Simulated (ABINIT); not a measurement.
## BeTe (F-43m): G0W0 with ABINIT, start to end

How does a plane-wave GW calculation on BeTe (F-43m) run from the first input to the gap?

Main program and level: ABINIT 10.8.3; PBE and many-body steps on it, plane waves.

**What was measured.**

- Gap 2.7 eV: absolute (indirect, Gamma to X) gap; bulk crystal (quoted from earlier experiment) (quoted in “The band structure of BeTe - a combined experimental and theoretical study”, 1997, arxiv:cond-mat/9712266).

- Gap 2.8 eV: absolute (indirect, Gamma to X) gap, second literature value; film (quoted from earlier experiment) (quoted in “The band structure of BeTe - a combined experimental and theoretical study”, 1997, arxiv:cond-mat/9712266).

Most raw output is cut from this account.

### 1. The structure

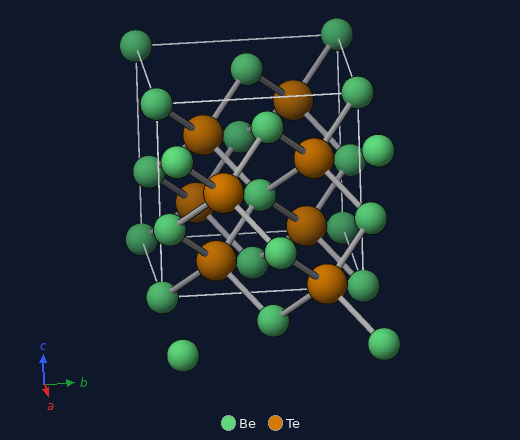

The starting structure, seen slightly off an axis (beryllium green, tellurium orange). 2×1×1 cells are drawn. This picture shows the conventional cell, with its axes. Bonds to atoms that aren't drawn are left out. Some periodic images of atoms are drawn too.

Coordinates:

```cif
data_structure
_symmetry_space_group_name_H-M 'P 1'
_symmetry_Int_Tables_number 1
_cell_length_a 4.0043
_cell_length_b 4.0043
_cell_length_c 4.0043
_cell_angle_alpha 60.000
_cell_angle_beta 60.000
_cell_angle_gamma 60.000
_cell_volume 45.40
loop_
_atom_site_label
_atom_site_type_symbol
_atom_site_fract_x
_atom_site_fract_y
_atom_site_fract_z
_atom_site_occupancy
Be1 Be 0.00000 0.00000 0.00000 1
Te2 Te 0.75000 0.75000 0.75000 1
```

The cell and positions are those that the Materials Project relaxed with its own functionals (PBE, PBE+U or r2SCAN), kept fixed.

### 2. Ground state

This step: ABINIT 10.8.3; DFT, PBE with spin-orbit coupling, plane waves, norm-conserving pseudopotentials.

The ground-state density comes first.

File run.abi:

```
acell 3*1.0 Angstrom
rprim 
  -0.000000000000 2.831458787600 2.831458787600
  2.831458787600 0.000000000000 2.831458787600
  2.831458787600 2.831458787600 0.000000000000
ntypat 2
znucl 4 52
natom 2
typat 1 2
xred 
  0.000000000000 0.000000000000 0.000000000000
  0.750000000000 0.750000000000 0.750000000000
pp_dirpath "pseudos"
pseudos "Be.upf, Te.upf"
ecut 49
nspinor 2
ngkpt 6 6 6
nshiftk 1
shiftk 0 0 0
kptopt 1
chksymbreak 0
nband 38
occopt 1
tolvrs 1e-10
nstep 60
prtwf 0
optforces 0
optstress 0
indata_prefix "in"
outdata_prefix "out"
tmpdata_prefix "tmp"
```

Run with:

```sh
OMP_NUM_THREADS=1 mpirun -n 8 abinit run.abi > log
```

It took 70 s on 8 MPI ranks of Arm Neoverse N1, shared host; peak memory 0.81 GiB; 9.1 min of CPU time.

Numbers from this step:

```
total energy               : -8034.8740 eV
gap                        : 1.735 eV
k of the valence top       : 0, 0, 0
k of the conduction bottom : 0.5, 0.5, 0
least direct gap           : 3.319 eV
```

The gap is indirect, with the least direct gap 1.58 eV higher.

### 3. Bands along the symmetry lines

The cheap functional maps the bands first; the places of the edges decide which points the dearer methods must see.

File run.abi:

```
acell 3*1.0 Angstrom
rprim 
  -0.000000000000 2.831458787600 2.831458787600
  2.831458787600 0.000000000000 2.831458787600
  2.831458787600 2.831458787600 0.000000000000
ntypat 2
znucl 4 52
natom 2
typat 1 2
xred 
  0.000000000000 0.000000000000 0.000000000000
  0.750000000000 0.750000000000 0.750000000000
pp_dirpath "pseudos"
pseudos "Be.upf, Te.upf"
ecut 49
nspinor 2
iscf -2
irdden 1
kptopt 0
nkpt 26
kpt 
  0.00000000 0.00000000 0.00000000
  -0.12500000 -0.12500000 0.00000000
  -0.25000000 -0.25000000 0.00000000
  -0.37500000 -0.37500000 0.00000000
  -0.50000000 -0.50000000 0.00000000
  -0.46875000 -0.46875000 0.06250000
  -0.43750000 -0.43750000 0.12500000
  -0.40625000 -0.40625000 0.18750000
  -0.37500000 -0.37500000 0.25000000
  -0.37500000 0.00000000 0.37500000
  -0.28125000 0.00000000 0.28125000
  -0.18750000 0.00000000 0.18750000
  -0.09375000 0.00000000 0.09375000
  0.00000000 0.00000000 0.00000000
  0.00000000 0.00000000 0.12500000
  0.00000000 0.00000000 0.25000000
  0.00000000 0.00000000 0.37500000
  -0.00000000 -0.00000000 0.50000000
  -0.12500000 -0.06250000 0.43750000
  -0.25000000 -0.12500000 0.37500000
  -0.37500000 -0.18750000 0.31250000
  -0.50000000 -0.25000000 0.25000000
  -0.50000000 -0.31250000 0.18750000
  -0.50000000 -0.37500000 0.12500000
  -0.50000000 -0.43750000 0.06250000
  -0.50000000 -0.50000000 0.00000000
istwfk *1
nband 44
nbdbuf 6
tolwfr 1e-08
nstep 40
prtwf 0
prtvol 0
indata_prefix "in"
outdata_prefix "out"
tmpdata_prefix "tmp"
```

It took 58 s on 8 MPI ranks; peak memory 0.73 GiB; 7.7 min of CPU time.

Numbers from this step:

```
gap                        : 1.735 eV
k of the valence top       : 0, 0, 0
k of the conduction bottom : -0.5, -0.5, 0
least direct gap           : 3.319 eV
```

The gap is 1.735 eV, as in the run before at this level.

The electronic bands at the labelled points (eV, zero at the top of the highest filled band):

```
    point  band 25  band 26  band 27  band 28  band 29  band 30  band 31  band 32
        Γ     0.00     0.00     0.00     0.00     3.32     3.32     3.38     3.38
        X    -3.07    -3.07    -2.67    -2.67     1.73     1.73     2.42     2.42
        U    -4.24    -3.94    -2.46    -2.44     2.44     2.47     4.93     5.04
jump to K    -4.24    -3.94    -2.46    -2.44     2.44     2.47     4.93     5.04
        Γ     0.00     0.00     0.00     0.00     3.32     3.32     3.38     3.38
        L    -1.66    -1.66    -1.15    -1.15     2.76     2.76     4.30     4.30
        W    -4.18    -3.72    -3.40    -3.34     4.95     4.99     5.27     5.27
        X    -3.07    -3.07    -2.67    -2.67     1.73     1.73     2.42     2.42
```

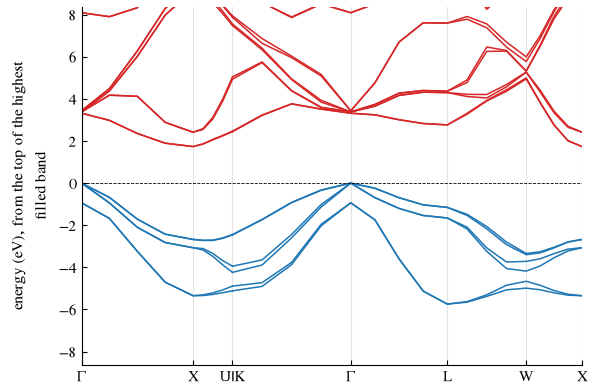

Electronic bands along the path; lines of filled and empty bands in two colours.

### 4. Empty states on the mesh, 4×4×4 mesh, 224 bands

The sums over transitions need many empty states on a uniform mesh; this step solves for them.

File run.abi:

```
acell 3*1.0 Angstrom
rprim 
  -0.000000000000 2.831458787600 2.831458787600
  2.831458787600 0.000000000000 2.831458787600
  2.831458787600 2.831458787600 0.000000000000
ntypat 2
znucl 4 52
natom 2
typat 1 2
xred 
  0.000000000000 0.000000000000 0.000000000000
  0.750000000000 0.750000000000 0.750000000000
pp_dirpath "pseudos"
pseudos "Be.upf, Te.upf"
ecut 49
nspinor 2
ngkpt 4 4 4
nshiftk 1
shiftk 0 0 0
kptopt 1
chksymbreak 0
iscf -2
irdden 1
istwfk *1
nband 224
nbdbuf 20
tolwfr 1e-09
nstep 60
prtvol 0
indata_prefix "in"
outdata_prefix "out"
tmpdata_prefix "tmp"
```

Run time: 4 min. Hardware: 8 MPI ranks; peak memory 0.88 GiB; 31 min of CPU time.

This step gave:

- gap: 1.735 eV
- k of the valence top: 0, 0, 0
- k of the conduction bottom: 0.5, 0.5, 0
- least direct gap: 3.319 eV
- k points computed: 8
- lowest point of the top converged band, above the valence top: 79.3440 eV

On this mesh the gap is 1.735 eV.

### 5. Screening, 4×4×4 mesh, 204 bands, screening to 149.7 eV

The RPA dielectric matrix is built and inverted for each q.

This step: RPA screening on PBE with spin-orbit coupling, plane waves, norm-conserving pseudopotentials.

Edit run.abi of step 4 so:

```diff
@@ -21,10 +21,11 @@
 chksymbreak 0
-iscf -2
-irdden 1
 istwfk *1
-nband 224
-nbdbuf 20
-tolwfr 1e-09
-nstep 60
-prtvol 0
+occopt 1
+irdwfk 1
+optdriver 3
+nband 204
+ecuteps 5.5
+inclvkb 0
+awtr 1
+symchi 1
 indata_prefix "in"
```

Elapsed: 8.2 min, on 8 MPI ranks; peak memory 4.3 GiB.

This step gave:

```yaml
eps_infinity_with_local_fields_on_this_mesh_along_the_program_s_q_direction: 9.448
the_same_without_local_fields: 10.85
plasma_frequency: 29.16 eV
plane_waves_in_the_screening_matrix: 169
```

Local fields lower ε∞ by 13 %. On a Γ-centred mesh this coarse the value itself is usually too large, while a short band sum pulls it down.

### 6. Self-energy, 4×4×4 mesh, 204 bands, screening to 149.7 eV

The self-energy is evaluated for the states that the input lists, and the levels follow from it, in one-shot runs by the linearised quasiparticle equation.

This step: G0W0 on PBE with spin-orbit coupling, plane waves, norm-conserving pseudopotentials.

Edit run.abi of step 5 so:

```diff
@@ -24,8 +24,17 @@
 irdwfk 1
-optdriver 3
+optdriver 4
 nband 204
+gwcalctyp 0
+ecutsigx 49
+symsigma 0
+nkptgw 2
+kptgw 
+  0.0000000000 0.0000000000 0.0000000000
+  0.5000000000 0.5000000000 0.0000000000
+bdgw 
+  25 34
+  25 32
 ecuteps 5.5
-inclvkb 0
-awtr 1
-symchi 1
+irdscr 1
+ppmodel 1
 indata_prefix "in"
```

Wall time 4.8 min (8 MPI ranks); peak memory 2.9 GiB.

This step gave:

```yaml
g0w0_gap_on_the_points_computed: 2.458 eV
starting_gap_on_the_mesh: 1.735 eV
k_of_the_valence_top: 0, 0, 0
k_of_the_conduction_bottom: 0.5, 0.5, 0
z_at_the_valence_top: 0.806
z_at_the_conduction_bottom: 0.817
least_direct_g0w0_gap_on_the_computed_points: 4.306 eV
```

The gap on the mesh goes from 1.73 eV to 2.46 eV, a correction of +0.72 eV.

Limits: finite bands, cutoff and mesh; screening head approximate; coarse k mesh. v1 is the top filled band, c1 the lowest empty one. Levels before and after the correction, in eV, zero at the valence-band top of each column:

```
           conduction bottom  valence top
Kohn-Sham               1.73         0.00
     G0W0               2.46         0.00
```

```
                       level  energy (eV)
Kohn-Sham               Γ v3        0.000
Kohn-Sham            Γ v2-v1        0.000
Kohn-Sham            Γ c1-c2        3.319
Kohn-Sham               Γ c3        3.381
Kohn-Sham     (0.5 0.5 0) v3       -3.069
Kohn-Sham  (0.5 0.5 0) v2-v1       -2.674
Kohn-Sham  (0.5 0.5 0) c1-c2        1.735
Kohn-Sham     (0.5 0.5 0) c3        2.416
     G0W0               Γ v3       -0.008
     G0W0            Γ v2-v1       -0.002
     G0W0            Γ c1-c2        4.306
     G0W0               Γ c3        4.364
     G0W0     (0.5 0.5 0) v3       -3.247
     G0W0  (0.5 0.5 0) v2-v1       -2.886
     G0W0  (0.5 0.5 0) c1-c2        2.458
     G0W0     (0.5 0.5 0) c3        3.217
```

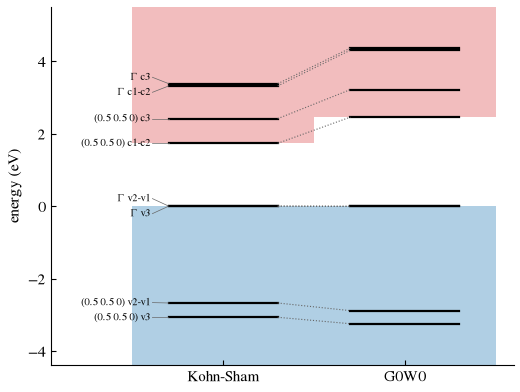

Levels before and after the correction. Shaded: valence and conduction bands.

### 7. Where the time went

Times are wall times on 8 MPI ranks of Arm Neoverse N1, shared host, good to a factor of about two.

```
                          step     time  share  memory (GiB)
                  ground state     70 s    6 %          0.81
bands along the symmetry lines     58 s    5 %          0.73
      empty states on the mesh    4 min   21 %          0.88
                     screening  8.2 min   43 %           4.3
                   self-energy  4.8 min   25 %           2.9
```

### 8. Results

```json
{"PBE gap": "1.73 eV, indirect", "G0W0 gap on the mesh": "2.46 eV", "GW settings": "4×4×4 mesh, 204 bands, screening to 149.7 eV, Godby-Needs plasmon pole", "known limits": "not at the basis limit; screening head approximate; coarse k mesh"}
```

What this shows: G0W0 moves the gap on the mesh from 1.73 eV to 2.46 eV (+0.72 eV), with Z of 0.81 and 0.82 at the edges. Local fields lower the RPA ε∞ on this mesh from 10.85 to 9.45; a Γ-centred mesh this coarse tends to raise both, most where the direct gap is narrow, while a short band sum lowers them. Only 2 of the mesh's irreducible points were corrected, so a valley elsewhere could overtake. The dearest step here is «screening». Against experiment, by G0W0@PBE: the gap of 2.46 eV lies −0.24 eV from the measured 2.7 eV (indirect, quoted 1997); the gap of 2.46 eV lies −0.34 eV from the measured 2.8 eV (indirect, quoted 1997). The calculation has static nuclei and no excitons; a measured gap holds zero-point and thermal motion, which mostly lowers it. Bands and cutoff are finite, so the gap is not at the basis limit. The miss can reach some tenths of an eV and take either sign; the mesh is an error of its own. In the G0W0 run levels were corrected at 2 k points alone, so a gap called «on the mesh» is the least over those, and an edge elsewhere would be missed. The 4×4×4 mesh is coarse for this cell, which bears on the long-range parts of exchange and screening. The long-wavelength limit of the screening leaves out the non-local commutator, which shifts ε∞.

[Paths, hosts, dates, memory and timing lines, banners, echoed tables and standing remarks are left out of the program output.]

[Logs are printed without paths, hosts, clocks, repeated set-up lines and the standing remarks that a program may print on its own settings, such as how far it seeks lower states.]

[Runs of the session that timed out or met a known fault of the program may be left out.]

[Hosts, paths, dates, database ids (printed as entryN), source tags and the programs' standing remarks are cut or masked in the printed files.]

[G0W0 gaps are taken among the corrected bands and points alone; a level outside them can change the order at an edge.]

[Where the unnamed code stands beside ABINIT at settings called matched, ABINIT's density can come from a denser mesh and the files from another edition; pairs whose starting gaps differed by over 0.03 eV were left out, so agreement reads better than it is.]
